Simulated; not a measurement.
# Single-point calculation, with input and output: NbSb₂

System: NbSb₂ (C2/m, 6 atoms in the cell).
Method: DFT r2SCAN, scalar-relativistic, plane waves, PAW, no spin polarisation.

The structure derives from an entry of the Crystallography Open Database. It belongs to a series of runs on one base structure; here: bands on a fine mesh, Fermi surface. Figures and captions count atoms from 1; the log counts them from 0 in places.

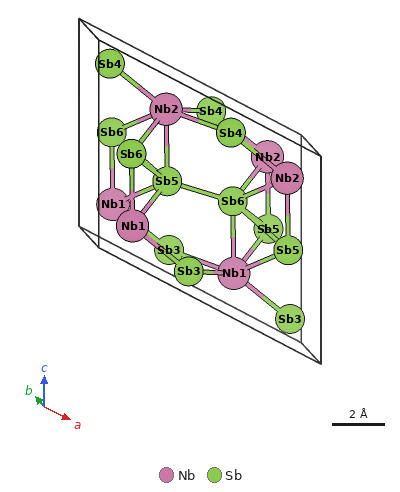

Figure 1. The structure as given in the input (ball-and-stick view of the cell 2 times as large as that of the calculation, set on its symmetry axes, seen slightly off an axis; atoms are numbered from 1 in the order of the input).

## Input
```yaml
crystal:
  lattice:
    - [5.1089994884, -1.8149998182, 0.0]
    - [5.1089994884, 1.8149998182, 0.0]
    - [-4.1612695833, 0.0, 7.1988192791]
  atoms:
    - { symbol: Nb, position: [0.1522, 0.1522, 0.1904] }
    - { symbol: Nb, position: [0.8478, 0.8478, 0.8096] }
    - { symbol: Sb, position: [0.4052, 0.4052, 0.1128] }
    - { symbol: Sb, position: [0.5948, 0.5948, 0.8872] }
    - { symbol: Sb, position: [0.8526, 0.8526, 0.4654] }
    - { symbol: Sb, position: [0.1474, 0.1474, 0.5346] }
basis:
  ecutwfc: 500
  ecutrho_ratio: 4
kpoints:
  mp_grid: { grid: [8, 8, 4] }
hamiltonian:
  xc: r2scan
scf:
  occupations: { method: gaussian, width: 0.05 }
output:
  forces: true
  stress: true
  eigenvalues: true
  eigenstates:
    nscf_kmesh: { grid: [14, 14, 6] }
    de_dk: true
    e_range: [-2.5, 2.5]
  write_density: true
  write_potential: true
  elf: true
  volumetric_format: npy
```

Machine: 4 threads of Intel Xeon @ 2.50GHz (Skylake/Cascade Lake), 189 GiB of memory available, shared host.

Command:
```bash
dft run input.yaml --threads 4 --pin off --max-ram 8192MiB --backend cpu --events-out ev --progress --plain --runs-dir out
```

## Log
```
Engine: dft, x86_64-unknown-linux-gnu
Pseudopotentials: kind: paw
Pseudopotential: Nb, paw, valence charge 13, recommended cutoff 500 eV (meta_gga), Nb.paw
Pseudopotential: Sb, paw, valence charge 15, recommended cutoff 500 eV (meta_gga), Sb.paw
Functional definition: r2SCAN
  parameter k0 = 0.174
  parameter k1 = 0.065
  parameter a1 = 4.9479
  exchange = r2scan_x(k0 = k0, k1 = k1, a1 = a1)
  correlation = r2scan_c
Crystal: 6 atoms, lattice volume = 133.507 Å³
Basis set: ecut = 500 eV, 3403 PW (Γ), exchange–correlation on 160×160×256 points (64 copies of the dense FFT grid, shifted against one another)
Bands: 52, of which v1, the nominal top of the filled ones, is band 43 counted from 1 (42 counted from 0)
Symmetry: 4 space group operations
Space group: C2/m (ITA 12), of the structure as read, at distance tolerance 5.1e-5 Å
k-points: 78 of 256
Non-local potential: Nb, projectors of the file, l = 0: 3, l = 1: 2, l = 2: 2, l = 3: 1
Non-local potential: Sb, projectors of the file, l = 0: 2, l = 1: 2, l = 2: 2, l = 3: 2
PAW form: soft (Blöchl's): semilocal exchange-correlation on the pseudo side does not see the compensation charge
PAW frozen core: Nb, regenerated for the run's functional (the file was generated under x = pbe(κ = 0.804, μ = 0.2195149727645171), c = pbe(β = 0.06672455060314922))
PAW frozen core: Sb, regenerated for the run's functional (the file was generated under x = pbe(κ = 0.804, μ = 0.2195149727645171), c = pbe(β = 0.06672455060314922))
PAW one-centre angular grid: Nb, 590 points (default); XC on 160 Gauss nodes
PAW one-centre angular grid: Sb, 590 points (default); XC on 160 Gauss nodes
Initial density: superposition of atomic densities (neutral atoms: chi_scale 0, normalization atom), corrected by the library's trained network
Initial wavefunctions: pseudopotential atomic-orbital guess
Functional: x = r2scan, c = r2scan; τ floored in thin density (d = 2e-4 eV/Å³)
SCF iter   1: F=—  HF=-35125.570577 eV  |F-HF|=—  |Δ(HF+E_count)|=         —  Δρ=1.02e-2  dr2=2.17e-1  dr2_τ=3.16e-2  ethr=1.77e-3  ⟨swp⟩=7.1  Hψ=15689  notcnv=0  defer=11
preconditioner: auto → Kerker (q_TF=auto, 2.535 Å⁻¹)  [metal: Δε(μ)=0.039 eV  Ē_g=7.319 eV  σ=0.050 eV  W_gap=0.40  n_scr=34 (ndim 8)  ℏωp=17.6 eV  f_vac=0.000  D(μ)=1.27/eV (n_scr^D=4)]
SCF iter   2: F=—  HF=-35125.624530 eV  |F-HF|=—  |Δ(HF+E_count)|=   5.40e-2  Δρ=4.66e-3  dr2=1.85e-2  dr2_τ=5.14e-3  ethr=2.52e-4  ⟨swp⟩=2.2  Hψ=6075  notcnv=0  defer=214
SCF iter   3: F=—  HF=-35125.632134 eV  |F-HF|=—  |Δ(HF+E_count)|=   7.60e-3  Δρ=2.05e-3  dr2=3.21e-3  dr2_τ=1.22e-4  ethr=2.15e-5  ⟨swp⟩=2.0  Hψ=4879  notcnv=0  defer=214
SCF iter   4: F=—  HF=-35125.634390 eV  |F-HF|=—  |Δ(HF+E_count)|=   2.26e-3  Δρ=3.17e-4  dr2=1.63e-4  dr2_τ=2.85e-6  ethr=3.73e-6  ⟨swp⟩=2.0  Hψ=7040  notcnv=0  defer=214
SCF iter   5: F=—  HF=-35125.634471 eV  |F-HF|=—  |Δ(HF+E_count)|=   8.17e-5  Δρ=9.51e-5  dr2=1.87e-5  dr2_τ=2.98e-7  ethr=1.89e-7  ⟨swp⟩=2.0  Hψ=5011  notcnv=0  defer=214
SCF iter   6: F=—  HF=-35125.634478 eV  |F-HF|=—  |Δ(HF+E_count)|=   6.77e-6  Δρ=3.60e-5  dr2=2.17e-6  dr2_τ=4.24e-8  ethr=2.17e-8  ⟨swp⟩=2.0  Hψ=5046  notcnv=0  defer=214
SCF iter   7: F=—  HF=-35125.634420 eV  |F-HF|=—  |Δ(HF+E_count)|=   5.85e-5  Δρ=9.33e-6  dr2=1.96e-7  dr2_τ=4.46e-9  ethr=2.52e-9  ⟨swp⟩=2.0  Hψ=5012  notcnv=0  defer=214
SCF iter   8: F=—  HF=-35125.634420 eV  |F-HF|=—  |Δ(HF+E_count)|=   8.82e-8  Δρ=2.49e-6  dr2=1.93e-8  dr2_τ=3.22e-10  ethr=2.27e-10  ⟨swp⟩=2.0  Hψ=5265  notcnv=0  defer=214
SCF iter   9: F=—  HF=-35125.634420 eV  |F-HF|=—  |Δ(HF+E_count)|=   3.11e-9  Δρ=8.44e-7  dr2=2.21e-9  dr2_τ=3.84e-11  ethr=2.25e-11  ⟨swp⟩=2.0  Hψ=5167  notcnv=0  defer=214
SCF iter  10: F=—  HF=-35125.634420 eV  |F-HF|=—  |Δ(HF+E_count)|=  2.98e-10  Δρ=3.23e-7  dr2=2.71e-10  dr2_τ=4.41e-12  ethr=2.57e-12  ⟨swp⟩=2.0  Hψ=6572  notcnv=0  defer=214
SCF iter  11: F=—  HF=-35125.634420 eV  |F-HF|=—  |Δ(HF+E_count)|=  3.64e-11  Δρ=1.34e-7  dr2=5.07e-11  dr2_τ=3.09e-12  ethr=1.00e-12  ⟨swp⟩=1.9  Hψ=4606  notcnv=0  defer=214
SCF iter  12: F=-35125.634420 eV  HF=-35125.634420 eV  |F-HF|=7.28e-12  |Δ(HF+E_count)|=    0.00e0  Δρ=3.63e-8  dr2=2.41e-12  dr2_τ=2.41e-13  ethr=1.00e-12  ⟨swp⟩=11.9  Hψ=19854  notcnv=0
SCF 1 converged in 12 iterations: F = -35125.634420 eV  dr2 = 2.41e-12
  greatest PAW one-centre occupation: 1.000 electrons in one spin orbital (limit 2), on the Nb atom at site 1 (counted from 0), in its partial waves of l = 0
```

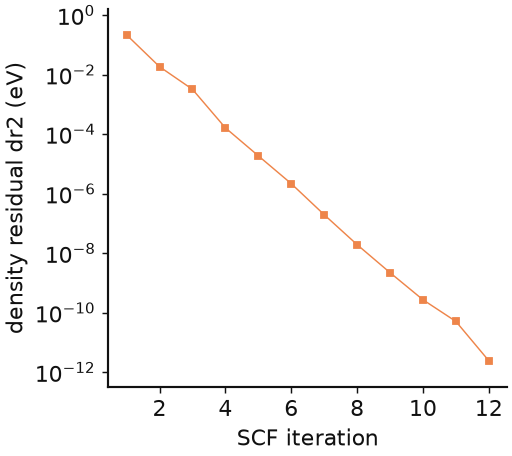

Figure 2. Convergence of the self-consistent field: density residual dr2 against the SCF iteration. The residual falls at every step.

```
NSCF: frozen V_eff on 324 k-points
SCF converged after 12 iterations
Free energy (F): -35125.634420 eV
Harris-Foulkes:  -35125.634420 eV  (|F-HF|=7.28e-12)
Internal energy: -35125.633237 eV  (E = F + TS)
E sigma→0 (E₀):  -35125.633829 eV
Entropy (-TS):   -0.001183 eV (-0.197 meV/atom)
Fermi energy:    14.292537 eV
--- Per-component energies (eV) ---
  E_band       = -707.315515
  E_kinetic    = 1618.766010
  E_local      = -7082.679695  (includes V_loc(G=0)·N_el)
  E_nonlocal   = 1697.556873
  E_hartree    = 3072.559341
  E_xc         = -851.392540
  E_vxc        = -887.382408  (∫ρ·V_xc dr)
  E_paw        = -24595.326143  (= ΣΔE_a)
  E_vpaw       = -2255.548595  (= ΣTr[D̂ρ^β])
  E_aug_tail   = 0.000006  (compensation charges beyond the density's cutoff)
  E_vtau       = 56.853624  (kinetic-family band-sum trace: ∫τ·v_τ [+ j·A + Jᵃ·Aᵃ] dr)
  E_ewald      = -8986.756374
  E_core_change = 1.639286  (= ΣΔE_core)
  E_smearing   = -0.001183  (= −TS)
  E_closure    = -0.000000  (closes the sum)
  Σ components = -35125.634420   (vs F -35125.634420, Δ=0.00e0)
--- Forces (eV/Å), atoms counted from 1 ---
  atom   1  Nb    -0.00675243     0.00000000     0.02112542
  atom   2  Nb     0.00675243     0.00000000    -0.02112542
  atom   3  Sb     0.04704653     0.00000000    -0.08224348
  atom   4  Sb    -0.04704653     0.00000000     0.08224348
  atom   5  Sb    -0.13052728     0.00000000    -0.06600341
  atom   6  Sb     0.13052728     0.00000000     0.06600341
  max |Σ_I F_I| component: 1.39e-17 eV/Å
--- Stress (GPa, compression-positive) ---
        2.894571       0.000000      -0.160094
        0.000000       3.069332       0.000000
       -0.160094       0.000000       2.896034
  P = ⅓ Tr σ = 2.9533 GPa (29.533 kbar)
--- Band table (eV; the first three rows and the last of 78) ---
  k-point 0: bands = ["-42.5237", "-42.5034", "-18.0035", "-17.9579", "-17.9175", "-17.9055", "-17.8760", "-17.7793", "-15.5989", "-15.5064", "-15.4697", "-15.4533", "-15.4144", "-15.3815", "-15.3710", "-15.3644", "-15.3594", "-15.3065", "-15.2088", "-15.2050", "-15.1932", "-15.1795", "-15.1634", "-15.1557", "-15.1530", "-15.1483", "-15.1434", "-15.0997", "1.2137", "3.3311", "5.0315", "6.6669", "8.4509", "9.4556", "9.9758", "11.5347", "12.4990", "12.5726", "12.6559", "12.7670", "13.2839", "13.4428", "13.9374", "14.8851", "15.8601", "16.7397", "16.7663", "17.3974", "17.5668", "17.6181", "18.5924", "18.8486"]
  k-point 1: bands = ["-42.5236", "-42.5034", "-18.0058", "-17.9553", "-17.9196", "-17.9043", "-17.8773", "-17.7771", "-15.5988", "-15.5065", "-15.4699", "-15.4529", "-15.4143", "-15.3815", "-15.3710", "-15.3634", "-15.3591", "-15.3063", "-15.2100", "-15.2054", "-15.1931", "-15.1797", "-15.1633", "-15.1559", "-15.1537", "-15.1482", "-15.1432", "-15.0996", "1.3754", "2.8766", "5.3079", "6.7072", "8.6656", "9.5786", "9.9342", "11.7816", "11.8838", "12.3921", "12.6950", "12.8447", "13.3485", "13.5116", "13.6482", "14.9705", "16.0344", "16.2076", "16.6157", "17.2695", "17.5627", "17.6710", "18.8441", "18.9469"]
  k-point 2: bands = ["-42.5235", "-42.5035", "-18.0080", "-17.9524", "-17.9221", "-17.9029", "-17.8788", "-17.7750", "-15.5986", "-15.5066", "-15.4701", "-15.4525", "-15.4141", "-15.3815", "-15.3711", "-15.3623", "-15.3589", "-15.3061", "-15.2112", "-15.2058", "-15.1931", "-15.1800", "-15.1633", "-15.1561", "-15.1545", "-15.1481", "-15.1430", "-15.0995", "1.6435", "2.3937", "5.4901", "6.7407", "9.0732", "9.5014", "10.1390", "11.0345", "12.3515", "12.3917", "12.4767", "12.6907", "13.2180", "13.4429", "14.1446", "14.4195", "16.1251", "16.3134", "16.3743", "17.1667", "17.5265", "17.6415", "18.6912", "18.9165"]
  k-point 77: bands = ["-42.5235", "-42.5034", "-18.0051", "-17.9588", "-17.9252", "-17.9019", "-17.8742", "-17.7803", "-15.6315", "-15.5836", "-15.4679", "-15.4053", "-15.3838", "-15.3825", "-15.3603", "-15.3537", "-15.3276", "-15.3225", "-15.2243", "-15.2130", "-15.1893", "-15.1699", "-15.1605", "-15.1601", "-15.1579", "-15.1471", "-15.1222", "-15.1125", "2.6836", "2.8907", "4.4618", "4.4781", "8.6019", "8.8039", "11.9821", "12.4739", "12.6629", "12.6893", "12.8548", "13.2949", "13.7346", "13.7890", "14.3722", "14.6723", "15.5445", "16.0464", "16.0763", "17.1351", "17.4717", "17.5302", "18.4100", "18.8194"]
--- Fermi surface from the table of eigenstates, both spin states counted (twice the sheets' area in a run without spin) ---
  How far the three rows differ hints at the mesh's error and does not bound it.
  reading                E - E_F (eV)   area (Å⁻²)  resistivity times mean free path along x, y, z (Ω·m²), under one mean free path over the surface
  by tetrahedra                0.0261        1.741  1.7444e-14  1.4359e-14  2.6176e-14
  by the states' slopes        0.0419        3.327  1.0914e-14  1.0760e-14  7.2388e-15
  on every second point  not read: on its mesh, or on one of the eight of every second point, the electrons fill whole bands (an insulator's do; a metal wants a denser output.eigenstates.nscf_kmesh)
```

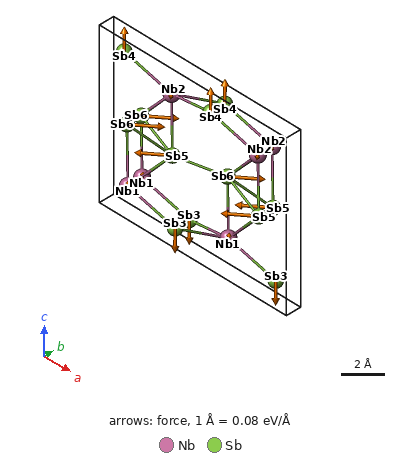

Figure 3. Forces on the atoms as orange arrows (ball-and-stick view of the cell 2 times as large as that of the calculation, set on its symmetry axes, seen slightly off an axis; atoms are numbered from 1 in the order of the input). The largest act on Sb5, Sb6 (0.15 eV/Å); Sb3, Sb4 (0.09 eV/Å). The geometry is not a stationary point of this energy.

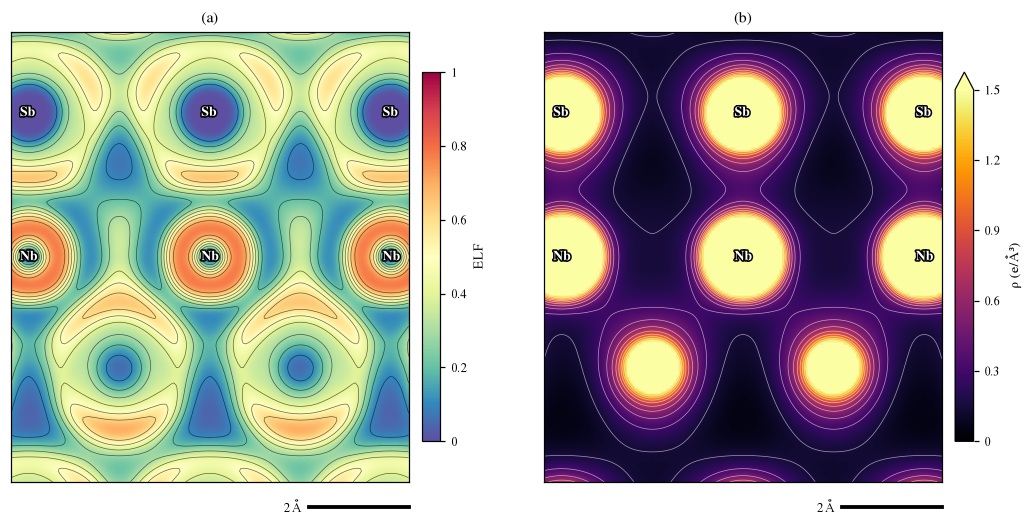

Figure 4. (a) ELF; (b) valence electron density on the (100) plane of the conventional cell. The section cuts through Nb and Sb sites. Nb–Sb (2.89 Å): ρ at the midpoint is about 0.35 e/Å³; the ELF peaks at about 0.65 between the atoms. Away from the nuclei the density in this plane falls to 0.05 e/Å³ at its lowest. The strong features right at Nb lie inside the PAW spheres (semicore, d or f shells) and say nothing about bonding. The fields are those of the smooth PAW valence density.

## Results in brief

```csv
quantity,value
outcome,converged
space group (tolerance 0.01 Å),C2/m (12)
electrons treated,86
free energy,−35125.6344 eV
Fermi energy,14.293 eV
gap on the k-point mesh,none (metallic)
pressure,2.95 GPa
largest force (length of the vector),0.146 eV/Å
wall time,2.7 min (CPU time 7.7 min)
peak memory,2 GiB
```
